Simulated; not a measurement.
# C3H4F2O: single points with varied inputs, part 2 of 2

Gaussian basis; the settings change from run to run. Earlier steps stand in the parts before.

### Step 6. r2SCAN/def2-TZVPP

This run has coordinates scaled by 0.96.

Contents of in.yaml:

```yaml
crystal:
  periodic: [false, false, false]
  atoms:
    - {symbol: C, position_ang: [-0.438945, -0.923639, 0.713437]}
    - {symbol: C, position_ang: [0.609132, -0.250409, 0.002134]}
    - {symbol: O, position_ang: [1.704215, -0.607038, -0.057304]}
    - {symbol: C, position_ang: [0.231581, 0.988185, -0.700182]}
    - {symbol: F, position_ang: [-0.691106, 0.722566, -1.577808]}
    - {symbol: F, position_ang: [-0.266464, 1.836131, 0.151027]}
    - {symbol: H, position_ang: [-0.062458, -1.784879, 1.168367]}
    - {symbol: H, position_ang: [-1.214472, -1.170794, 0.051091]}
    - {symbol: H, position_ang: [-0.848495, -0.280111, 1.434003]}
    - {symbol: H, position_ang: [1.056884, 1.420836, -1.181788]}
basis:
  gaussian: {orbitals: def2-TZVPP}
hamiltonian: {xc: {name: r2SCAN}}
```

Run with:

```sh
$ dft run in.yaml --threads 4 --pin off --events-out ev --progress --plain --max-ram 10444MiB
```

Log:

```text
Functional definition: r2SCAN
  name "r2SCAN"
  cite "Furness, Kaplan, Ning, Perdew & Sun, J. Phys. Chem. Lett. 11, 8208 (2020) doi:10.1021/acs.jpclett.0c02405"
  cite "Furness, Kaplan, Ning, Perdew & Sun, J. Phys. Chem. Lett. 11, 9248 (2020) doi:10.1021/acs.jpclett.0c03077"
  parent r2scan
  parameter k0 = 0.174
  parameter k1 = 0.065
  parameter a1 = 4.9479
  exchange = r2scan_x(k0 = k0, k1 = k1, a1 = a1)
  correlation = r2scan_c
1239 factors; their error is unknown
mean field evaluation 1: about -10647.4249 eV, gradient 6.6e1 eV
mean field evaluation 2: about -10643.7602 eV, gradient 7.7e1 eV
mean field evaluation 4: about -10655.5102 eV, gradient 5.3e0 eV
mean field evaluation 8: about -10655.5688 eV, gradient 2.4e-1 eV
mean field evaluation 16: about -10655.5386 eV, gradient 1.1e-3 eV
mean field -10655.53861272 eV, -391.5838214339 hartree, gradient 1.9e-5 eV, S^2 0.000000; 0 other end points of the search recorded, 0 dependent functions left out
reference -10655.53862180 eV, -391.5838217677 hartree; 24, 24 occupied and 218, 218 virtual orbitals, 1239 factors
Total energy: -10655.53862180 eV, -391.5838217677 hartree
```

Run time: 3.4 s. Hardware: 4 threads of Arm Neoverse V2, shared host; peak memory 0.52 GiB.

### Step 7. BHLYP/ANO-RCC-VTZP

This run has D3(BJ) with three-body dispersion.

Contents of in.yaml:

```yaml
crystal:
  periodic: [false, false, false]
  atoms:
    - {symbol: C, position_ang: [-0.457234, -0.962124, 0.743163]}
    - {symbol: C, position_ang: [0.634513, -0.260843, 0.002223]}
    - {symbol: O, position_ang: [1.775224, -0.632332, -0.059692]}
    - {symbol: C, position_ang: [0.241230, 1.029360, -0.729357]}
    - {symbol: F, position_ang: [-0.719902, 0.752673, -1.643550]}
    - {symbol: F, position_ang: [-0.277567, 1.912637, 0.157319]}
    - {symbol: H, position_ang: [-0.065060, -1.859249, 1.217049]}
    - {symbol: H, position_ang: [-1.265075, -1.219577, 0.053220]}
    - {symbol: H, position_ang: [-0.883849, -0.291783, 1.493753]}
    - {symbol: H, position_ang: [1.100921, 1.480037, -1.231029]}
basis:
  gaussian: {orbitals: ANO-RCC-VTZP}
hamiltonian: {xc: {name: BHLYP}, dispersion: d3bjatm}
```

The command is unchanged.

Log:

```text
Functional definition: BHLYP
  name "BHLYP"
  cite "Becke, J. Chem. Phys. 98, 1372 (1993) doi:10.1063/1.464304"
  cite "Becke, Phys. Rev. A 38, 3098 (1988) doi:10.1103/PhysRevA.38.3098"
  cite "Lee, Yang & Parr, Phys. Rev. B 37, 785 (1988) doi:10.1103/PhysRevB.37.785"
  parameter a = 0.5
  exchange = (1 - a)*b88_x + a*exact_x
  correlation = lyp_c
1756 factors; their error is unknown
mean field evaluation 1: about -10659.0326 eV, gradient 5.4e1 eV
mean field evaluation 2: about -10658.2590 eV, gradient 6.0e1 eV
mean field evaluation 4: about -10664.0008 eV, gradient 2.8e0 eV
mean field evaluation 8: about -10664.0135 eV, gradient 7.2e-2 eV
mean field evaluation 16: about -10664.0838 eV, gradient 5.4e-5 eV
mean field -10664.08383293 eV, -391.8978524845 hartree, gradient 5.4e-5 eV, S^2 0.000000; 0 other end points of the search recorded, 0 dependent functions left out
reference -10664.08404216 eV, -391.8978601736 hartree; 24, 24 occupied and 212, 212 virtual orbitals, 1756 factors
Total energy: -10664.30461074 eV, -391.9059659194 hartree
Relativity: scalar
```

Wall time 4.3 s (4 threads of Arm Neoverse V2, shared host); peak memory 0.59 GiB.

### Step 8. r2SCAN50/def2-TZVPD

Set apart from the defaults: multiplicity 3, D3(BJ) with three-body dispersion, high accuracy, the search for lower states set to light.

Edit in.yaml of step 7 so:

```diff
@@ -14,3 +14,6 @@
 basis:
-  gaussian: {orbitals: ANO-RCC-VTZP}
-hamiltonian: {xc: {name: BHLYP}, dispersion: d3bjatm}
+  gaussian: {orbitals: def2-TZVPD}
+magnetization: {spin_polarized: true, initial_magnetization: 2}
+hamiltonian: {xc: {name: r2SCAN50}, dispersion: d3bjatm}
+accuracy: high
+scf: {lower_state_search: light}
```

The command is unchanged.

Log, cut to the lines that bear on the results:

```text
Functional definition: r2SCAN50
  name "r2SCAN50"
  cite "Bursch, Neugebauer, Ehlert & Grimme, J. Chem. Phys. 156, 134105 (2022) doi:10.1063/5.0086040"
  cite "Furness, Kaplan, Ning, Perdew & Sun, J. Phys. Chem. Lett. 11, 8208 (2020) doi:10.1021/acs.jpclett.0c02405"
  cite "Furness, Kaplan, Ning, Perdew & Sun, J. Phys. Chem. Lett. 11, 9248 (2020) doi:10.1021/acs.jpclett.0c03077"
  parent r2scan
[...]
4373 factors; integrals over basis functions are off by at most 3.8e-9 eV
[...]
mean field -10650.08128327 eV, -391.3832682756 hartree, gradient 9.9e-8 eV, S^2 2.014841; 0 other end points of the search recorded, 0 dependent functions left out
reference -10650.08128631 eV, -391.3832683874 hartree; 25, 23 occupied and 242, 244 virtual orbitals, 4373 factors
Total energy: -10650.13848419 eV, -391.3853703709 hartree
```

Run time: 40 s. Hardware: 4 threads of Arm Neoverse V2, shared host; peak memory 2.6 GiB.

⟨S²⟩ 2.015.

### Step 9. LC-wPBE/6-31++G**

Set apart from the defaults: charge +1, multiplicity 2, density fitting with cc-pVTZ-jkfit, finite nuclei.

Edit in.yaml of step 8 so:

```diff
@@ -14,6 +14,6 @@
 basis:
-  gaussian: {orbitals: def2-TZVPD}
-magnetization: {spin_polarized: true, initial_magnetization: 2}
-hamiltonian: {xc: {name: r2SCAN50}, dispersion: d3bjatm}
-accuracy: high
-scf: {lower_state_search: light}
+  gaussian: {orbitals: "6-31++G**", fitting: {mean_field: cc-pVTZ-jkfit}, nuclear_model: gaussian}
+total_charge: 1
+magnetization: {spin_polarized: true, initial_magnetization: 1}
+hamiltonian: {xc: {name: LC-wPBE}}
+output: {forces: true}
```

Launched as before.

Log, cut to the lines that bear on the results:

```text
Functional definition: LC-wPBE
  name "LC-wPBE"
  cite "Vydrov & Scuseria, J. Chem. Phys. 125, 234109 (2006) doi:10.1063/1.2409292"
  cite "Heyd & Scuseria, J. Chem. Phys. 120, 7274 (2004) doi:10.1063/1.1668634"
  cite "Ernzerhof & Perdew, J. Chem. Phys. 109, 3313 (1998) doi:10.1063/1.476928"
  cite "Perdew, Burke & Ernzerhof, Phys. Rev. Lett. 77, 3865 (1996) doi:10.1103/PhysRevLett.77.3865"
  parent pbe
[...]
594 factors; integrals over basis functions are off by at most 1.4e-1 eV
594 factors; integrals over basis functions are off by at most 2.0e-3 eV
[...]
mean field -10640.42911260 eV, -391.0285575460 hartree, gradient 5.7e-5 eV, S^2 0.758142; 0 other end points of the search recorded, 0 dependent functions left out
[...]
reference -10640.42911261 eV, -391.0285575464 hartree; 24, 23 occupied and 114, 115 virtual orbitals, 594 factors
Total energy: -10640.42911261 eV, -391.0285575464 hartree
Atom 0 at    -0.457234    -0.962124     0.743163 Å, force    -0.143226    -0.632014     0.443346 eV/Å
Atom 1 at     0.634513    -0.260843     0.002223 Å, force     0.298401    -1.262653     0.730997 eV/Å
Atom 2 at     1.775224    -0.632332    -0.059692 Å, force    -0.756502     0.281597     0.018593 eV/Å
Atom 3 at     0.241230     1.029360    -0.729357 Å, force    -1.263939     3.054889    -1.660749 eV/Å
Atom 4 at    -0.719902     0.752673    -1.643550 Å, force     0.850658    -0.507713     0.886381 eV/Å
Atom 5 at    -0.277567     1.912637     0.157319 Å, force     0.597952    -1.181673    -0.156823 eV/Å
Atom 6 at    -0.065060    -1.859249     1.217049 Å, force     0.039362    -0.050771     0.022541 eV/Å
Atom 7 at    -1.265075    -1.219577     0.053220 Å, force     0.090621     0.093537    -0.304856 eV/Å
Atom 8 at    -0.883849    -0.291783     1.493753 Å, force     0.169483     0.285717    -0.006590 eV/Å
Atom 9 at     1.100921     1.480037    -1.231029 Å, force     0.117191    -0.080915     0.027159 eV/Å
Dipole moment:     0.255428    -0.591304     0.325281 e Å
```

It took 2.6 s on 4 threads of Arm Neoverse V2, shared host; peak memory 0.52 GiB.

Largest force 3.700 eV/Å, ⟨S²⟩ 0.758.

### Step 10. r2SCANh/def2-mTZVPP

Set apart from the defaults: multiplicity 3, a grid of angular degree 47, D4 dispersion.

Edit in.yaml of step 9 so:

```diff
@@ -14,6 +14,5 @@
 basis:
-  gaussian: {orbitals: "6-31++G**", fitting: {mean_field: cc-pVTZ-jkfit}, nuclear_model: gaussian}
-total_charge: 1
-magnetization: {spin_polarized: true, initial_magnetization: 1}
-hamiltonian: {xc: {name: LC-wPBE}}
+  gaussian: {orbitals: def2-mTZVPP, final_grid: {core_spheres: 20, valence_spheres: 16, degree: 47}}
+magnetization: {spin_polarized: true, initial_magnetization: 2}
+hamiltonian: {xc: {name: r2SCANh}, dispersion: d4}
 output: {forces: true}
```

Launched as before.

Log, cut to the lines that bear on the results:

```text
Functional definition: r2SCANh
  name "r2SCANh"
  cite "Bursch, Neugebauer, Ehlert & Grimme, J. Chem. Phys. 156, 134105 (2022) doi:10.1063/5.0086040"
  cite "Furness, Kaplan, Ning, Perdew & Sun, J. Phys. Chem. Lett. 11, 8208 (2020) doi:10.1021/acs.jpclett.0c02405"
  cite "Furness, Kaplan, Ning, Perdew & Sun, J. Phys. Chem. Lett. 11, 9248 (2020) doi:10.1021/acs.jpclett.0c03077"
  parent r2scan
[...]
1239 factors; their error is unknown
[...]
mean field -10651.72449786 eV, -391.4436552982 hartree, gradient 5.2e-5 eV, S^2 2.009338; 0 other end points of the search recorded, 0 dependent functions left out
[...]
reference -10651.72450580 eV, -391.4436555899 hartree; 25, 23 occupied and 124, 126 virtual orbitals, 1239 factors
Total energy: -10651.76900980 eV, -391.4452910820 hartree
Atom 0 at    -0.457234    -0.962124     0.743163 Å, force    -0.348658    -0.061846     0.127051 eV/Å
Atom 1 at     0.634513    -0.260843     0.002223 Å, force    -6.066914     3.006297    -0.301950 eV/Å
Atom 2 at     1.775224    -0.632332    -0.059692 Å, force     6.387461    -2.262888    -0.232972 eV/Å
Atom 3 at     0.241230     1.029360    -0.729357 Å, force     1.079948    -1.026396     0.392736 eV/Å
Atom 4 at    -0.719902     0.752673    -1.643550 Å, force    -0.515315     0.225240    -0.208172 eV/Å
Atom 5 at    -0.277567     1.912637     0.157319 Å, force    -0.438211     0.358297     0.046718 eV/Å
Atom 6 at    -0.065060    -1.859249     1.217049 Å, force    -0.073886     0.006703     0.014734 eV/Å
Atom 7 at    -1.265075    -1.219577     0.053220 Å, force     0.018567    -0.180260    -0.017197 eV/Å
Atom 8 at    -0.883849    -0.291783     1.493753 Å, force     0.065465    -0.067698     0.154911 eV/Å
Atom 9 at     1.100921     1.480037    -1.231029 Å, force    -0.108457     0.002552     0.024139 eV/Å
Dipole moment:    -0.035318    -0.118958     0.091948 e Å
```

Wall time 6 s (4 threads of Arm Neoverse V2, shared host); peak memory 0.52 GiB.

Largest force 6.780 eV/Å, dipole 0.74 D, ⟨S²⟩ 2.009.

### Step 11. All runs side by side

```csv
level,charge,multiplicity,geometry,functions,energy (eV),time
r2SCANh/x2c-TZVPPall,0,3,"relaxed, point charge",242,-10659.580,25 s
PBE-QIDH/x2c-TZVPPall,0,1,relaxed,242,-10656.034,19 s
LC-wPBE/pcseg-2,-1,2,scaled,236,-10653.082,15 s
wB97X-V/pcseg-2,0,1,relaxed,236,-10657.697,41 s
r2SCAN/def2-TZVPP,0,1,scaled,242,-10655.539,3.4 s
BHLYP/ANO-RCC-VTZP,0,1,relaxed,236,-10664.305,4.3 s
r2SCAN50/def2-TZVPD,0,3,relaxed,267,-10650.138,40 s
LC-wPBE/6-31++G**,1,2,relaxed,138,-10640.429,2.6 s
r2SCANh/def2-mTZVPP,0,3,relaxed,149,-10651.769,6 s
```

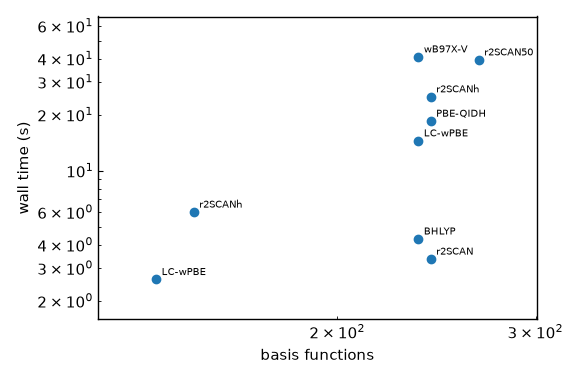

Wall time against the number of basis functions (shared host).

### Step 12. Summary of results

What follows sums up all 2 parts.

| quantity | value |
| --- | --- |
| runs | 9 |
| quickest | LC-wPBE/6-31++G**, 2.6 s |
| slowest | wB97X-V/pcseg-2, 41 s |
| spread of total energies, same state and geometry | 8.3 eV |
| dipole, same state and geometry | 1.19 to 1.26 D |

**Reading.** Run time spans a factor of 16, from LC-wPBE/6-31++G** to wB97X-V/pcseg-2. The jobs differ in tasks and options as well as level. The totals spread over 8 eV; they can't be compared across methods or bases. At the PBE0-D4/def2-TZVP geometry and in the same state, runs without warnings or point charges leave forces up to 0.37 eV/Å (PBE-QIDH/x2c-TZVPPall).
